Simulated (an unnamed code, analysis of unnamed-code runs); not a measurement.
# Preparing ScOF (P2_1/c) as a host crystal, part 3 of 3

Aim: the runs on the perfect crystal ScOF (P2_1/c) that a defect calculation needs first.

unnamed code; plane-wave PAW DFT, LDA; relaxation of the host's cell and atoms (the session's first sound run).

So far: The structure; Host cell relaxation; Primitive cell on a dense mesh; Self-consistent run; Defect free supercell relaxed from its symmetric sites.

## Step 6: Defect free supercell relaxed from displaced atoms

This step: plane-wave PAW DFT, LDA; relaxation of the defect-free supercell from random displacements, a test of the host's stability (unnamed code).

pristine.rattled/input.yaml

```yaml
crystal:
  lattice:
    - [-5.9865332989, 5.0668156861, 5.0906581149]
    - [4.1971440973, -5.0668156861, 5.0671011012]
    - [5.9865332989, 5.0668156861, -5.0906581149]
  atoms:
    - { symbol: Sc, position: [0.3795001974, 0.4903600194, 0.5816450374] }
    - { symbol: Sc, position: [0.3795001974, 0.9903600194, 0.0816450374] }
    - { symbol: Sc, position: [0.8795001974, 0.4903600194, 0.0816450374] }
    - { symbol: Sc, position: [0.8795001974, 0.9903600194, 0.5816450374] }
    - { symbol: Sc, position: [0.091285018, 0.2596399806, 0.139140178] }
    - { symbol: Sc, position: [0.091285018, 0.7596399806, 0.639140178] }
    - { symbol: Sc, position: [0.591285018, 0.2596399806, 0.639140178] }
    - { symbol: Sc, position: [0.591285018, 0.7596399806, 0.139140178] }
    - { symbol: Sc, position: [0.1204998026, 0.0096399806, 0.4183549626] }
    - { symbol: Sc, position: [0.1204998026, 0.5096399806, 0.9183549626] }
    - { symbol: Sc, position: [0.6204998026, 0.0096399806, 0.9183549626] }
    - { symbol: Sc, position: [0.6204998026, 0.5096399806, 0.4183549626] }
    - { symbol: Sc, position: [0.408714982, 0.2403600194, 0.860859822] }
    - { symbol: Sc, position: [0.408714982, 0.7403600194, 0.360859822] }
    - { symbol: Sc, position: [0.908714982, 0.2403600194, 0.360859822] }
    - { symbol: Sc, position: [0.908714982, 0.7403600194, 0.860859822] }
    - { symbol: O, position: [0.3790860255, 0.2785536709, 0.6457402293] }
    - { symbol: O, position: [0.3790860255, 0.7785536709, 0.1457402293] }
    - { symbol: O, position: [0.8790860255, 0.2785536709, 0.1457402293] }
    - { symbol: O, position: [0.8790860255, 0.7785536709, 0.6457402293] }
    - { symbol: O, position: [0.3671865584, 0.4714463291, 0.3505323546] }
    - { symbol: O, position: [0.3671865584, 0.9714463291, 0.8505323546] }
    - { symbol: O, position: [0.8671865584, 0.4714463291, 0.8505323546] }
    - { symbol: O, position: [0.8671865584, 0.9714463291, 0.3505323546] }
    - { symbol: O, position: [0.1209139745, 0.2214463291, 0.3542597707] }
    - { symbol: O, position: [0.1209139745, 0.7214463291, 0.8542597707] }
    - { symbol: O, position: [0.6209139745, 0.2214463291, 0.8542597707] }
    - { symbol: O, position: [0.6209139745, 0.7214463291, 0.3542597707] }
    - { symbol: O, position: [0.1328134416, 0.0285536709, 0.6494676454] }
    - { symbol: O, position: [0.1328134416, 0.5285536709, 0.1494676454] }
    - { symbol: O, position: [0.6328134416, 0.0285536709, 0.1494676454] }
    - { symbol: O, position: [0.6328134416, 0.5285536709, 0.6494676454] }
    - { symbol: F, position: [0.4915377652, 0.3001339454, 0.1342960322] }
    - { symbol: F, position: [0.4915377652, 0.8001339454, 0.6342960322] }
    - { symbol: F, position: [0.9915377652, 0.3001339454, 0.6342960322] }
    - { symbol: F, position: [0.9915377652, 0.8001339454, 0.1342960322] }
    - { symbol: F, position: [0.3341620868, 0.4498660546, 0.9414038198] }
    - { symbol: F, position: [0.3341620868, 0.9498660546, 0.4414038198] }
    - { symbol: F, position: [0.8341620868, 0.4498660546, 0.4414038198] }
    - { symbol: F, position: [0.8341620868, 0.9498660546, 0.9414038198] }
    - { symbol: F, position: [0.0084622348, 0.1998660546, 0.8657039678] }
    - { symbol: F, position: [0.0084622348, 0.6998660546, 0.3657039678] }
    - { symbol: F, position: [0.5084622348, 0.1998660546, 0.3657039678] }
    - { symbol: F, position: [0.5084622348, 0.6998660546, 0.8657039678] }
    - { symbol: F, position: [0.1658379132, 0.0501339454, 0.0585961802] }
    - { symbol: F, position: [0.1658379132, 0.5501339454, 0.5585961802] }
    - { symbol: F, position: [0.6658379132, 0.0501339454, 0.5585961802] }
    - { symbol: F, position: [0.6658379132, 0.5501339454, 0.0585961802] }
basis:
  ecutwfc: 420
  xc_grid: 2
hamiltonian:
  xc: lda
kpoints:
  mp_grid: { grid: [1, 1, 1] }
scf:
  occupations: { method: fermi_dirac, width: 0.01 }
  max_iter: 80
output:
  forces: true
relax:
  f_tol: 0.01
  max_steps: 120
  random_displacement: { amplitude: 0.08, seed: 57 }
checkpoint:
  write: "../pristine.rattled.run"
  compress: false
  write_wavefunctions: false
  write_every: 100000
```

On the command line:

```console
dft run input.yaml --threads 4 --pin off --max-ram 7536MiB --backend cpu --events-out ev --progress --plain --runs-dir out
```

Numbers of over 12 decimals in the logs are rounded to 6 here.

The log of the run:

```text
[...]
Crystal: 48 atoms, lattice volume = 523.915 Å³
Basis set: ecut = 420 eV, 10199 PW (Γ), exchange–correlation on 128×120×128 points (8 copies of the dense FFT grid, shifted against one another)
Bands: 240, of which v1, the nominal top of the filled ones, is band 192 counted from 1 (191 counted from 0)
Symmetry: 1 space group operations
k-points: 1
[...]
SCF iter   1: F=—  HF=-55108.264329 eV  |F-HF|=—  |Δ(HF+E_count)|=         —  Δρ=2.08e-2  dr2=1.84e0  ethr=1.77e-3  ⟨swp⟩=5.0  Hψ=855  notcnv=0  defer=28
[...]
SCF iter   8: F=-55107.781289 eV  HF=-55107.781289 eV  |F-HF|=4.41e-8  |Δ(HF+E_count)|=   5.07e-6  Δρ=1.03e-5  dr2=5.59e-7  ethr=6.51e-10  ⟨swp⟩=3.0  Hψ=751  notcnv=0
SCF 1 converged in 8 iterations: F = -55107.781289 eV  dr2 = 5.59e-7
[...]
relax step   1: F+E_penalty+E_count = -55107.78128855 eV  Δ(F+E_penalty+E_count) = +0.000e0 eV  max|allowed force component| = 2.539e0 eV/Å  Δτ_max = 0.0000 Å  (8 SCF iters, dr2 threshold 2.50e-6 eV, accepted)
[...]
relax step   2: F+E_penalty+E_count = -55109.45638479 eV  Δ(F+E_penalty+E_count) = -1.675e0 eV  max|allowed force component| = 8.072e-1 eV/Å  Δτ_max = 0.1023 Å  (6 SCF iters, dr2 threshold 1.00e-4 eV, accepted)
relax step   3: F+E_penalty+E_count = -55109.86558233 eV  Δ(F+E_penalty+E_count) = -4.092e-1 eV  max|allowed force component| = 4.026e-2 eV/Å  Δτ_max = 0.0861 Å  (6 SCF iters, dr2 threshold 4.07e-5 eV, accepted)
relax step   4: F+E_penalty+E_count = -55109.86558870 eV  Δ(F+E_penalty+E_count) = -6.370e-6 eV  max|allowed force component| = 4.029e-2 eV/Å  Δτ_max = 0.0000 Å  (5 SCF iters, accepted)
relax step   5: F+E_penalty+E_count = -55109.86786741 eV  Δ(F+E_penalty+E_count) = -2.279e-3 eV  max|allowed force component| = 2.226e-3 eV/Å  Δτ_max = 0.0163 Å  (7 SCF iters, dr2 threshold 1.01e-7 eV, accepted)
[...]
SCF iter   2: F=-55109.867867 eV  HF=-55109.867867 eV  |F-HF|=4.80e-10  |Δ(HF+E_count)|=  8.15e-10  Δρ=7.87e-7  dr2=4.42e-9  ethr=3.46e-12  ⟨swp⟩=3.0  Hψ=512  notcnv=0
SCF 6 converged in 2 iterations: F = -55109.867867 eV  dr2 = 4.42e-9
relax step   6: F+E_penalty+E_count = -55109.86786742 eV  Δ(F+E_penalty+E_count) = -3.405e-9 eV  max|allowed force component| = 2.225e-3 eV/Å  Δτ_max = 0.0000 Å  (2 SCF iters, accepted)
SCF converged after 2 iterations
Free energy (F): -55109.867867 eV
[...]
Internal energy: -55109.867867 eV  (E = F + TS)
E sigma→0 (E₀):  -55109.867867 eV
Fermi energy:    9.993803 eV
[...]
--- Forces (eV/Å), atoms counted from 1 ---
  atom   1  Sc     0.00071481    -0.00101823     0.00032385
  atom   2  Sc     0.00111542    -0.00058039     0.00114873
  atom   3  Sc     0.00111685    -0.00128302     0.00084349
  atom   4  Sc     0.00069433    -0.00089393     0.00118607
  atom   5  Sc    -0.00063054    -0.00059414    -0.00039775
  atom   6  Sc    -0.00063460    -0.00114677    -0.00108958
  atom   7  Sc    -0.00084994    -0.00084652    -0.00119178
  atom   8  Sc    -0.00128740    -0.00142834    -0.00062040
  atom   9  Sc    -0.00069232     0.00021049    -0.00119157
  atom  10  Sc    -0.00027499     0.00085913    -0.00077664
  atom  11  Sc    -0.00103062     0.00062330    -0.00139509
  atom  12  Sc    -0.00048792     0.00117233    -0.00048452
  atom  13  Sc     0.00051830     0.00066888     0.00038610
  atom  14  Sc     0.00052170     0.00019084     0.00100543
  atom  15  Sc     0.00083740     0.00076564     0.00048969
  atom  16  Sc     0.00060979     0.00086526     0.00078683
  atom  17  O      0.00110776     0.00171797     0.00104891
  atom  18  O      0.00117657     0.00119707     0.00038994
  atom  19  O      0.00130506     0.00126296     0.00070555
  atom  20  O      0.00151373     0.00100588     0.00069142
  atom  21  O     -0.00135272     0.00100119    -0.00035731
  atom  22  O     -0.00132443     0.00086059    -0.00054607
  atom  23  O     -0.00130982     0.00105831    -0.00048046
  atom  24  O     -0.00181579     0.00102632    -0.00034143
  atom  25  O     -0.00185689    -0.00057620    -0.00055670
  atom  26  O     -0.00081104    -0.00032835    -0.00058422
  atom  27  O     -0.00114800    -0.00099513    -0.00031236
  atom  28  O     -0.00126122    -0.00046720    -0.00041263
  atom  29  O      0.00134456    -0.00049674     0.00092188
  atom  30  O      0.00189843    -0.00110909     0.00074847
  atom  31  O      0.00100420    -0.00072121     0.00071421
  atom  32  O      0.00166419    -0.00092605     0.00036000
  atom  33  F      0.00154166     0.00077213    -0.00115147
  atom  34  F      0.00219169     0.00012116    -0.00135129
  atom  35  F      0.00168267    -0.00110807    -0.00164049
  atom  36  F      0.00194131    -0.00020525    -0.00173602
  atom  37  F     -0.00163765     0.00071073     0.00125484
  atom  38  F     -0.00222451     0.00032475     0.00166898
  atom  39  F     -0.00153044     0.00068146     0.00123035
  atom  40  F     -0.00157554     0.00020650     0.00066095
  atom  41  F     -0.00169263     0.00007554     0.00164260
  atom  42  F     -0.00142296    -0.00064570     0.00046016
  atom  43  F     -0.00135272    -0.00016249     0.00197065
  atom  44  F     -0.00157716    -0.00082809     0.00060991
  atom  45  F      0.00144599    -0.00016871    -0.00088051
  atom  46  F      0.00138550     0.00004165    -0.00152743
  atom  47  F      0.00107061    -0.00054905    -0.00090446
  atom  48  F      0.00138294    -0.00031984    -0.00130220
  max |Σ_I F_I| component: 2.16e-5 eV/Å
--- Relaxed structure (6 steps of the walk, 6 accepted, 0 SCFs on fresh bases) ---
  F+E_penalty+E_count = -55109.86786742 eV   max|allowed force component| = 2.225e-3 eV/Å
  atoms:
    - { symbol: Sc, position: [0.380638, 0.492232, 0.582616] }
    - { symbol: Sc, position: [0.380609, 0.992203, 0.082589] }
    - { symbol: Sc, position: [0.880640, 0.492224, 0.082610] }
    - { symbol: Sc, position: [0.880620, 0.992210, 0.582610] }
    - { symbol: Sc, position: [0.092405, 0.261236, 0.139846] }
    - { symbol: Sc, position: [0.092420, 0.761254, 0.639841] }
    - { symbol: Sc, position: [0.592414, 0.261251, 0.639852] }
    - { symbol: Sc, position: [0.592415, 0.761259, 0.139864] }
    - { symbol: Sc, position: [0.121830, 0.011260, 0.419269] }
    - { symbol: Sc, position: [0.121825, 0.511244, 0.919253] }
    - { symbol: Sc, position: [0.621835, 0.011263, 0.919270] }
    - { symbol: Sc, position: [0.621803, 0.511230, 0.419240] }
    - { symbol: Sc, position: [0.410040, 0.242229, 0.862019] }
    - { symbol: Sc, position: [0.410029, 0.742214, 0.362022] }
    - { symbol: Sc, position: [0.910037, 0.242224, 0.362021] }
    - { symbol: Sc, position: [0.910035, 0.742213, 0.862005] }
    - { symbol: O, position: [0.380491, 0.280732, 0.646995] }
    - { symbol: O, position: [0.380486, 0.780727, 0.146994] }
    - { symbol: O, position: [0.880494, 0.280725, 0.146994] }
    - { symbol: O, position: [0.880487, 0.780705, 0.646973] }
    - { symbol: O, position: [0.368287, 0.472735, 0.351216] }
    - { symbol: O, position: [0.368301, 0.972745, 0.851211] }
    - { symbol: O, position: [0.868297, 0.472743, 0.851212] }
    - { symbol: O, position: [0.868290, 0.972746, 0.351222] }
    - { symbol: O, position: [0.121946, 0.222753, 0.354879] }
    - { symbol: O, position: [0.121942, 0.722726, 0.854843] }
    - { symbol: O, position: [0.621955, 0.222753, 0.854877] }
    - { symbol: O, position: [0.621933, 0.722738, 0.354867] }
    - { symbol: O, position: [0.134150, 0.030726, 0.650653] }
    - { symbol: O, position: [0.134154, 0.530703, 0.150640] }
    - { symbol: O, position: [0.634149, 0.030733, 0.150656] }
    - { symbol: O, position: [0.634154, 0.530713, 0.650638] }
    - { symbol: F, position: [0.489259, 0.300632, 0.134091] }
    - { symbol: F, position: [0.489346, 0.800647, 0.634126] }
    - { symbol: F, position: [0.989371, 0.300657, 0.634139] }
    - { symbol: F, position: [0.989357, 0.800659, 0.134127] }
    - { symbol: F, position: [0.335499, 0.452838, 0.940096] }
    - { symbol: F, position: [0.335504, 0.952826, 0.440151] }
    - { symbol: F, position: [0.835478, 0.452812, 0.440075] }
    - { symbol: F, position: [0.835512, 0.952836, 0.940107] }
    - { symbol: F, position: [0.013116, 0.202810, 0.867740] }
    - { symbol: F, position: [0.013187, 0.702843, 0.367761] }
    - { symbol: F, position: [0.513100, 0.202790, 0.367731] }
    - { symbol: F, position: [0.513204, 0.702851, 0.867780] }
    - { symbol: F, position: [0.166938, 0.050627, 0.061746] }
    - { symbol: F, position: [0.166966, 0.550667, 0.561757] }
    - { symbol: F, position: [0.666961, 0.050654, 0.561776] }
    - { symbol: F, position: [0.666973, 0.550659, 0.061792] }
```

The job ended after 9.4 s (4 threads of Intel Xeon Platinum 8488C (Sapphire Rapids), shared host; peak memory 0.76 GiB; 32 s of CPU time).

The steps of the relaxation:

| step | energy less that of the first step (eV) | largest force component (eV/Å) |
| --- | --- | --- |
| 1 | 0.0000 | 2.5392 |
| 2 | -1.6751 | 0.8072 |
| 3 | -2.0843 | 0.0403 |
| 4 | -2.0843 | 0.0403 |
| 5 | -2.0866 | 0.0022 |
| 6 | -2.0866 | 0.0022 |

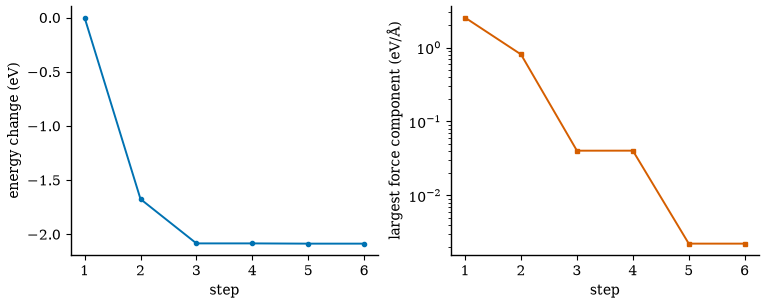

Energy and largest force along the relaxation.

The atoms that moved most (Å, from the sites as typed, ahead of the random displacement, the mean shift of all atoms taken out):

| atom | dx | dy | dz | length |
| --- | --- | --- | --- | --- |
| F44 | -0.009 | 0.017 | 0.018 | 0.027 |
| F33 | 0.009 | -0.017 | -0.018 | 0.027 |
| F42 | -0.009 | 0.017 | 0.018 | 0.027 |
| F37 | -0.009 | -0.017 | 0.018 | 0.027 |
| F48 | 0.009 | 0.017 | -0.018 | 0.027 |
| F39 | -0.009 | -0.017 | 0.018 | 0.027 |
| F40 | -0.009 | -0.017 | 0.018 | 0.026 |
| F47 | 0.009 | 0.017 | -0.018 | 0.026 |

The relaxation ends 43 meV an atom lower than the displaced start, with a largest force component of 0.0022 eV/Å.

## Step 7: Results

```
primitive cell vectors, lengths                                      : 5.092, 5.067, 5.157 Å
supercell relaxed in its symmetry less the displaced and relaxed one : 0.000 eV
energy an atom at the zone centre alone less that on the dense mesh  : 0.003 eV
```

**Reading.** Step 2: The cell shrank by 5.3 % in volume. Step 2: From the first step to the last the energy fell by 0.207 eV, across changes of basis, and the largest move was 0.009 Å (Sc1 and 3 other atoms alike). Step 6: The energy fell by 2.087 eV from the randomly displaced start; against the sites as typed, F44 ends farthest off, by 0.03 Å, once the mean shift is taken out. The displaced cell ends within 0.01 eV of the symmetric one relaxed in its symmetry, so no lower structure shows in this supercell. All at zero temperature.

[Logs are printed without paths, hosts, clocks, repeated set-up lines and the standing remarks that a program may print on its own settings, such as how far it seeks lower states.]

[Hosts, paths, dates, database ids (printed as entryN), source tags and the programs' standing remarks are cut or masked in the printed files.]

[Runs of the host that timed out are not shown.]

[For some hosts the program warned that the k-mesh of the response run may be too coarse for force constants and the static dielectric constant; such warnings are not always shown.]
